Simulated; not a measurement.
# AlH4 (doublet): from Hartree-Fock to the top rungs at distance Al1–H4 along a hydrogen transfer = 1.893 Å, cc-pVTZ, part 2 of 2

Gaussian basis; cc-pVTZ, core rule «outside noble gas», up to 5 orbitals frozen. Earlier steps stand in the parts before.

## (11) CASSCF and MRCISD+Q(relaxed), 7 electrons in 8 orbitals

in.yaml

```yaml
crystal:
  periodic: [false, false, false]
  atoms:
    - {symbol: Al, position_ang: [-0.095718, 0.000000, 0.000000]}
    - {symbol: H, position_ang: [-0.888642, 1.373384, 0.000000]}
    - {symbol: H, position_ang: [-0.888642, -1.373384, 0.000000]}
    - {symbol: H, position_ang: [1.797282, 0.000000, 0.000000]}
    - {symbol: H, position_ang: [2.542282, 0.000000, 0.000000]}
basis:
  gaussian: {orbitals: cc-pVTZ}
magnetization: {spin_polarized: false, initial_magnetization: 1}
correlation: {method: fic_mrcisd_q_relaxed, electrons: outside_noble_gas, active_space: {window: {electrons: 7, orbitals: 8}, shells: [{species: Al, l: s, shell: 3}, {species: Al, l: p, shell: 3}, {species: H, l: s, shell: 1}]}}
```

Started as:

```bash
$ dft run in.yaml --threads 2 --pin off --events-out ev --progress --plain --max-ram 16896MiB --backend cuda --devices 0, --max-vram 18GiB
```

What it wrote (excerpt; [...] marks lines left out):

```text
Functional definition: HF
  name "HF"
  cite "Fock, Z. Phys. 61, 126 (1930) doi:10.1007/BF01340294"
  parent pbe
[...]
1070 factors; integrals over basis functions are off by at most 2.6e-7 eV
[...]
mean field -6643.04583509 eV, -244.1274316213 hartree, gradient 5.0e-6 eV, S^2 0.750000; 6 other end points of the search recorded, 0 dependent functions left out
reference -6643.04583509 eV, -244.1274316213 hartree; 9, 8 occupied and 81, 82 virtual orbitals, 1070 factors
state -6644.41150285 eV, -244.1776189857 hartree
contracted CI cycle   1: correlation 0.00000000 eV, 0.0000000000 hartree, residual 1.35e1 eV
contracted CI cycle   2: correlation -2.21771023 eV, -0.0814993478 hartree, residual 3.42e0 eV
contracted CI cycle   3: correlation -2.35808726 eV, -0.0866581086 hartree, residual 1.25e0 eV
contracted CI cycle   4: correlation -2.37753108 eV, -0.0873726555 hartree, residual 3.99e-1 eV
contracted CI cycle   5: correlation -2.38003221 eV, -0.0874645705 hartree, residual 1.71e-1 eV
contracted CI cycle   6: correlation -2.38042381 eV, -0.0874789615 hartree, residual 6.64e-2 eV
contracted CI cycle   7: correlation -2.38049557 eV, -0.0874815987 hartree, residual 3.26e-2 eV
contracted CI cycle   8: correlation -2.38051139 eV, -0.0874821801 hartree, residual 1.55e-2 eV
contracted CI cycle   9: correlation -2.38051530 eV, -0.0874823236 hartree, residual 8.31e-3 eV
contracted CI cycle  10: correlation -2.38051639 eV, -0.0874823639 hartree, residual 4.41e-3 eV
contracted CI cycle  11: correlation -2.38051668 eV, -0.0874823744 hartree, residual 2.06e-3 eV
contracted CI cycle  12: correlation -2.38051674 eV, -0.0874823768 hartree, residual 1.00e-3 eV
state -6644.41150285 eV, -244.1776189857 hartree; corrected -6646.91040025 eV, -244.2694517714 hartree
Total energy: -6646.91040025 eV, -244.2694517714 hartree
Checks for a lower state left out: starts, orbital_swaps
```

Wall time 4 s (1 × H100 (card shared with other runs) with 2 threads of AMD EPYC 7R13, shared host); peak host memory 0.87 GiB.

From the report: 990 determinants; active occupations 1.98, 1.97, 1.97, 1.00, 0.03, 0.02, 0.02, 0.01.

## (12) CASSCF and NEVPT2, 7 electrons in 8 orbitals

in.yaml, as its differences from that of step 11:

```diff
@@ -11,2 +11,2 @@
 magnetization: {spin_polarized: false, initial_magnetization: 1}
-correlation: {method: fic_mrcisd_q_relaxed, electrons: outside_noble_gas, active_space: {window: {electrons: 7, orbitals: 8}, shells: [{species: Al, l: s, shell: 3}, {species: Al, l: p, shell: 3}, {species: H, l: s, shell: 1}]}}
+correlation: {method: sc_nevpt2, electrons: outside_noble_gas, active_space: {window: {electrons: 7, orbitals: 8}, shells: [{species: Al, l: s, shell: 3}, {species: Al, l: p, shell: 3}, {species: H, l: s, shell: 1}]}}
```

Started as:

```bash
$ dft run in.yaml --threads 1 --pin off --events-out ev --progress --plain --max-ram 2816MiB --backend cpu
```

What it wrote:

```text
Functional definition: HF
  name "HF"
  cite "Fock, Z. Phys. 61, 126 (1930) doi:10.1007/BF01340294"
  parent pbe
  exchange = exact_x
  correlation = 0
1070 factors; integrals over basis functions are off by at most 2.6e-7 eV
mean field evaluation 1: about -6642.3931 eV, gradient 8.4e0 eV
mean field evaluation 2: about -6642.3978 eV, gradient 8.4e0 eV
mean field evaluation 4: about -6643.0436 eV, gradient 4.8e-1 eV
mean field evaluation 8: about -6643.0458 eV, gradient 2.9e-4 eV
mean field evaluation 16: about -6642.0899 eV, gradient 5.2e-3 eV
mean field evaluation 32: about -6642.9393 eV, gradient 1.7e0 eV
mean field -6643.04583509 eV, -244.1274316213 hartree, gradient 5.0e-6 eV, S^2 0.750000; 6 other end points of the search recorded, 0 dependent functions left out
reference -6643.04583509 eV, -244.1274316213 hartree; 9, 8 occupied and 81, 82 virtual orbitals, 1070 factors
state -6644.41150285 eV, -244.1776189857 hartree
state -6644.41150285 eV, -244.1776189857 hartree; corrected -6646.12509337 eV, -244.2405922761 hartree
Total energy: -6646.12509337 eV, -244.2405922761 hartree
Checks for a lower state left out: starts, orbital_swaps
```

Run time: 4.5 s. Hardware: 1 thread of AMD EPYC 7R13, shared host; peak memory 0.28 GiB.

From the report: 990 determinants; active occupations 1.98, 1.97, 1.97, 1.00, 0.03, 0.02, 0.02, 0.01.

## (13) How many determinants matter

Natural occupations of the CASSCF valence state about the gap (report; correlated orbitals 1 to 8): 1.978, 1.974, 1.973, 0.998, 0.028, 0.018, 0.017, 0.014. The count of effectively unpaired electrons, Σ n²(2 − n)², is 1.01; a single determinant of this spin has 1.

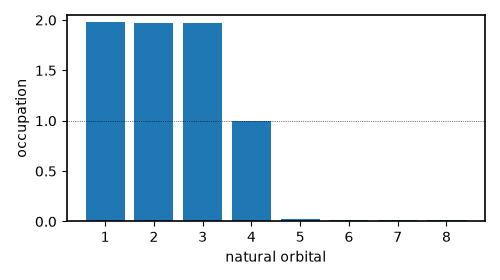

Natural occupations of the CASSCF valence state.

## (14) Misses and costs

The yardstick is UCCSDT(Q), where the cluster series has nearly closed. Rows without a time come out of other runs: HF, MP2 and CCSD of CCSD(T), CCSDT of CCSDT(Q), CASSCF and MRCISD of the multireference runs.

Differences are taken before rounding.

| method | energy from the lowest RHF (kcal/mol) | from UCCSDT(Q) (kcal/mol) | time |
| --- | --- | --- | --- |
| RHF | 0.00 | +88.64 |  |
| UHF | -2.12 | +86.53 |  |
| RMP2 | -69.57 | +19.07 |  |
| UMP2 | -69.56 | +19.08 |  |
| RCCSD | -86.69 | +1.95 |  |
| UCCSD | -86.74 | +1.91 |  |
| RCCSD(T) | -88.18 | +0.46 | 4.8 s |
| UCCSD(T) | -88.19 | +0.45 | 3.6 s |
| BCCD(T) | -88.18 | +0.46 | 2.6 s (GPU) |
| RCCSDT | -88.59 | +0.05 |  |
| UCCSDT | -88.61 | +0.04 |  |
| RCCSDT(Q) | -88.62 | +0.02 | 5.5 s (GPU) |
| UCCSDT(Q) | -88.64 | 0 | 5.5 s (GPU) |
| CASSCF pair | -11.36 | +77.29 |  |
| NEVPT2 pair | -69.30 | +19.34 | 3 s (GPU) |
| CASSCF valence | -31.49 | +57.15 |  |
| NEVPT2 valence | -71.01 | +17.63 | 4.5 s |
| MRCISD valence | -85.82 | +2.82 |  |
| MRCISD+Q valence | -88.45 | +0.19 | 3.8 s (GPU) |
| MRCISD+Q(relaxed) valence | -89.12 | -0.48 | 4 s (GPU) |

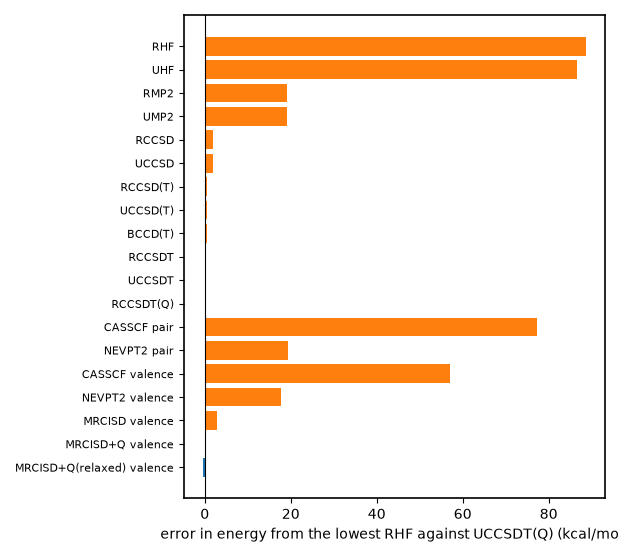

Deviations from UCCSDT(Q), method by method.

Some runs used a GPU and others CPU threads alone; cost is compared among the GPU runs only.

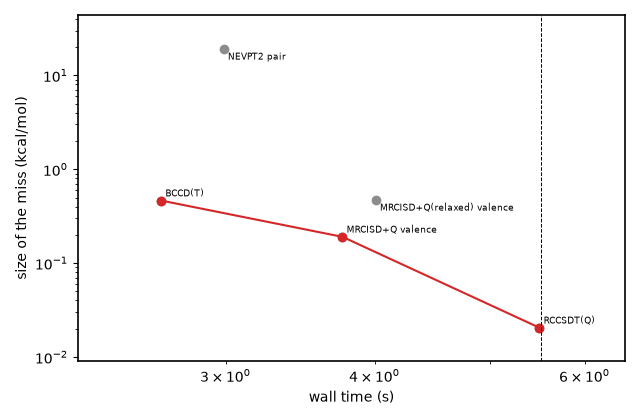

Miss against cost. Red marks the levels that no quicker level drawn beats (of those quicker than the yardstick), and the dashed line is the time of UCCSDT(Q). Times are from a shared host.

Not comparable, so not listed: CASSCF and MRCISD+Q, 3 electrons in 3 orbitals (they don't share determinant, frozen orbitals or solution with the rows shown, or repeat one).

## (15) Summary of results

The summary covers parts 1 to 2.

| quantity | value |
| --- | --- |
| UCCSDT(Q) below the RHF energy | -3.8439 eV |
| RMP2 from UCCSDT(Q) | +19.07 kcal/mol |
| UMP2 from UCCSDT(Q) | +19.08 kcal/mol |
| RCCSD from UCCSDT(Q) | +1.95 kcal/mol |
| RCCSD(T) from UCCSDT(Q) | +0.46 kcal/mol |
| UCCSD(T) from UCCSDT(Q) | +0.45 kcal/mol |
| RCCSDT(Q) from UCCSDT(Q) | +0.02 kcal/mol |
| NEVPT2 pair from UCCSDT(Q) | +19.34 kcal/mol |
| NEVPT2 valence from UCCSDT(Q) | +17.63 kcal/mol |
| MRCISD+Q valence from UCCSDT(Q) | +0.19 kcal/mol |
| levels within 1 kcal/mol (43 meV) | RCCSD(T), UCCSD(T), BCCD(T), RCCSDT, UCCSDT, RCCSDT(Q), MRCISD+Q valence, MRCISD+Q(relaxed) valence |
| T1 diagnostic | 0.019 |
| effectively unpaired electrons | 1.01 |

In words: RCCSD(T) lands +0.46 kcal/mol from the yardstick (0.5 % of the correlation energy). One determinant dominates. Of the multireference levels listed MRCISD+Q valence comes nearest in total energy (+0.19 kcal/mol), which doesn't show that its space is the better one. These misses are within one basis, not against nature; the frozen cores of restricted and unrestricted runs differ, which can shift their rows.

RCCSDT(Q) reaches 0.02 kcal/mol from the reference in 5.5 s, where UCCSDT(Q) took 5.5 s; the quickest level in the cost chart, BCCD(T), takes 2.6 s and misses by 0.46 kcal/mol.
